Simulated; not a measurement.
C₁₀H₂₅GeN (charge +1): single-point calculation

C₁₀H₂₅GeN (GeEt3(NHtBu)), charge +1, multiplicity 2, computed with UKS PBE0-D4/def2-SVP.

The geometry comes from this level: r2SCAN-D4/def2-SVP.

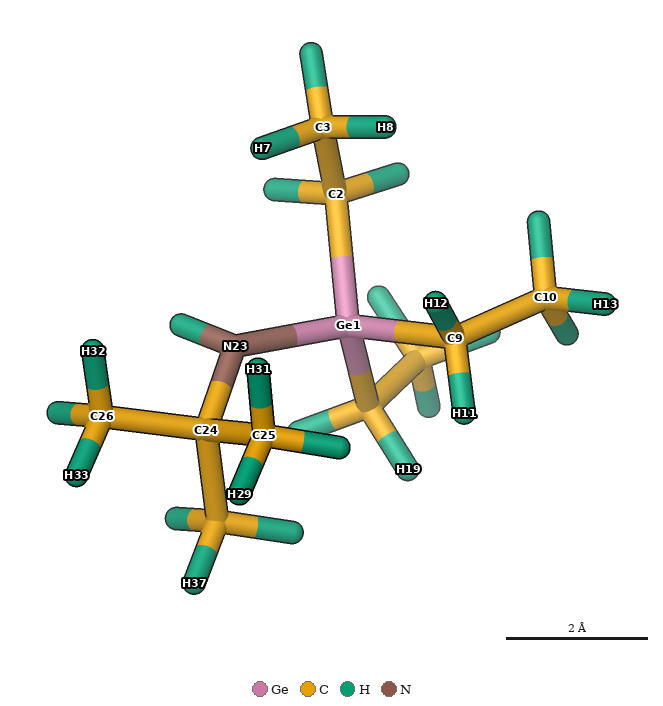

The structure as given in the input (stick view, seen at a tilt; atoms are numbered from 1 in the order of the input). Sticks mark near contacts.

The input
```yaml
crystal:
  periodic: [false, false, false]
  atoms:
    - {symbol: Ge, position_ang: [0.049063, 0.486145, 0.465665]}
    - {symbol: C, position_ang: [-0.107375, 0.336259, 2.419494]}
    - {symbol: C, position_ang: [0.629264, -0.883770, 2.972733]}
    - {symbol: H, position_ang: [-1.184214, 0.286757, 2.667119]}
    - {symbol: H, position_ang: [0.262491, 1.268061, 2.882337]}
    - {symbol: H, position_ang: [0.486441, -0.998894, 4.060754]}
    - {symbol: H, position_ang: [0.281026, -1.806968, 2.482264]}
    - {symbol: H, position_ang: [1.715382, -0.814458, 2.791450]}
    - {symbol: C, position_ang: [1.945770, 0.566085, -0.046879]}
    - {symbol: C, position_ang: [2.706774, 1.665240, 0.697283]}
    - {symbol: H, position_ang: [2.012034, 0.732521, -1.136226]}
    - {symbol: H, position_ang: [2.395854, -0.423188, 0.144019]}
    - {symbol: H, position_ang: [3.771813, 1.694070, 0.410983]}
    - {symbol: H, position_ang: [2.289641, 2.664231, 0.486434]}
    - {symbol: H, position_ang: [2.667838, 1.521316, 1.790051]}
    - {symbol: C, position_ang: [-0.891109, 2.117776, -0.156988]}
    - {symbol: C, position_ang: [-0.920367, 3.260857, 0.859530]}
    - {symbol: H, position_ang: [-1.919715, 1.820408, -0.427310]}
    - {symbol: H, position_ang: [-0.416771, 2.449144, -1.098618]}
    - {symbol: H, position_ang: [-1.446833, 4.147836, 0.466775]}
    - {symbol: H, position_ang: [-1.434053, 2.963692, 1.788611]}
    - {symbol: H, position_ang: [0.093737, 3.587147, 1.144874]}
    - {symbol: N, position_ang: [-0.731180, -1.101222, -0.108177]}
    - {symbol: C, position_ang: [-0.792125, -1.635806, -1.475025]}
    - {symbol: C, position_ang: [0.615830, -2.047272, -1.924571]}
    - {symbol: C, position_ang: [-1.682784, -2.884518, -1.435812]}
    - {symbol: C, position_ang: [-1.374670, -0.625047, -2.480503]}
    - {symbol: H, position_ang: [-1.638891, -1.207254, 0.347252]}
    - {symbol: H, position_ang: [0.583335, -2.534345, -2.912716]}
    - {symbol: H, position_ang: [1.282152, -1.175310, -2.006183]}
    - {symbol: H, position_ang: [1.056828, -2.747232, -1.197488]}
    - {symbol: H, position_ang: [-1.282124, -3.614312, -0.714387]}
    - {symbol: H, position_ang: [-1.743409, -3.363875, -2.425979]}
    - {symbol: H, position_ang: [-2.709227, -2.621391, -1.125909]}
    - {symbol: H, position_ang: [-0.744641, 0.279261, -2.532469]}
    - {symbol: H, position_ang: [-2.387498, -0.313095, -2.175014]}
    - {symbol: H, position_ang: [-1.438296, -1.048858, -3.497374]}
basis:
  gaussian: {orbitals: def2-SVP}
total_charge: 1
magnetization: {spin_polarized: true, initial_magnetization: 1}
hamiltonian: {xc: pbe0, dispersion: d4}
scf: {omitted_lower_state_checks: [starts]}
output: {orbitals: {seedname: orbitals}}
```

Run on 4 threads of Arm Neoverse V2, 23 GiB of memory available, shared host.

Command:
```bash
dft run in.yaml --threads 4 --pin off --events-out ev --progress --plain --max-ram 6963MiB
```

The program's output
```
Functional definition: PBE0
  name "PBE0"
  cite "Adamo & Barone, J. Chem. Phys. 110, 6158 (1999) doi:10.1063/1.478522"
  cite "Perdew, Burke & Ernzerhof, Phys. Rev. Lett. 77, 3865 (1996) doi:10.1103/PhysRevLett.77.3865"
  parent pbe
  parameter a = 0.25
  parameter kappa = 0.804
  parameter beta = 0.06672455060314922
  exchange = (1 - a)*pbe_x(kappa = kappa, mu = beta*pi^2/3) + a*exact_x
  correlation = pbe_c(beta = beta)
these checks for a lower state are left out or cut short: starts
3226 factors; integrals over basis functions are off by at most 1.5e-3 eV
mean field evaluation 1: about -68714.1715 eV, gradient 7.5e1 eV
mean field evaluation 2: about -68704.0909 eV, gradient 8.7e1 eV
mean field evaluation 4: about -68740.7771 eV, gradient 1.1e1 eV
mean field evaluation 8: about -68741.3160 eV, gradient 8.8e-1 eV
mean field evaluation 16: about -68742.0003 eV, gradient 8.8e-3 eV
mean field -68742.00028581 eV, -2526.2219155023 hartree, gradient 7.8e-5 eV, S^2 0.758037; 0 other end points of the search recorded, 0 dependent functions left out
reference -68742.00033321 eV, -2526.2219172441 hartree; 62, 61 occupied and 249, 250 virtual orbitals, 3226 factors
Total energy: -68742.87482160 eV, -2526.2540540998 hartree
Checks for a lower state left out: starts
```

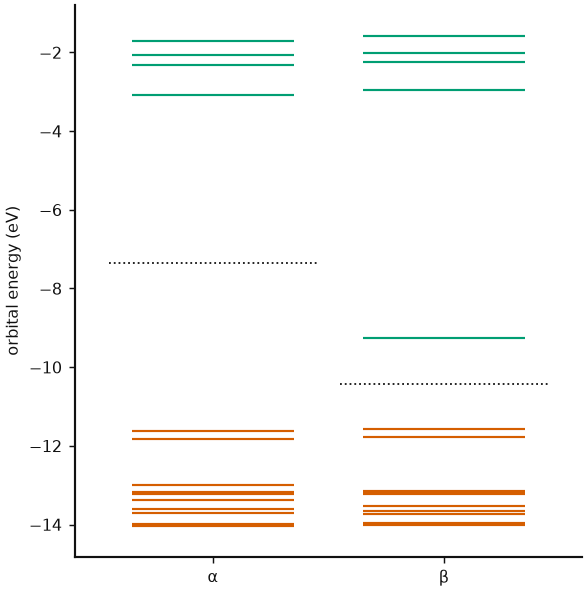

Orbital energies near the frontier for α and β spins; the dotted line parts filled from empty levels, and levels within 0.02 eV of each other stand side by side. α: highest filled −11.63 eV, lowest empty −3.09 eV, 8.54 eV apart; β: highest filled −11.58 eV, lowest empty −9.27 eV, 2.31 eV apart.

Summary

```json
{"quantity": "outcome", "value": "converged"}
{"quantity": "total energy", "value": "−68742.8748 eV"}
{"quantity": "mean-field energy", "value": "−68742.0003 eV"}
{"quantity": "dispersion energy", "value": "−0.8745 eV"}
{"quantity": "⟨S²⟩", "value": "0.758"}
{"quantity": "SCF solution under orbital rotations", "value": "stable"}
{"quantity": "HOMO (either spin)", "value": "−11.58 eV"}
{"quantity": "LUMO (either spin)", "value": "−9.27 eV"}
{"quantity": "wall time", "value": "28 s (CPU time 1.8 min)"}
{"quantity": "peak memory", "value": "2.2 GiB"}
```
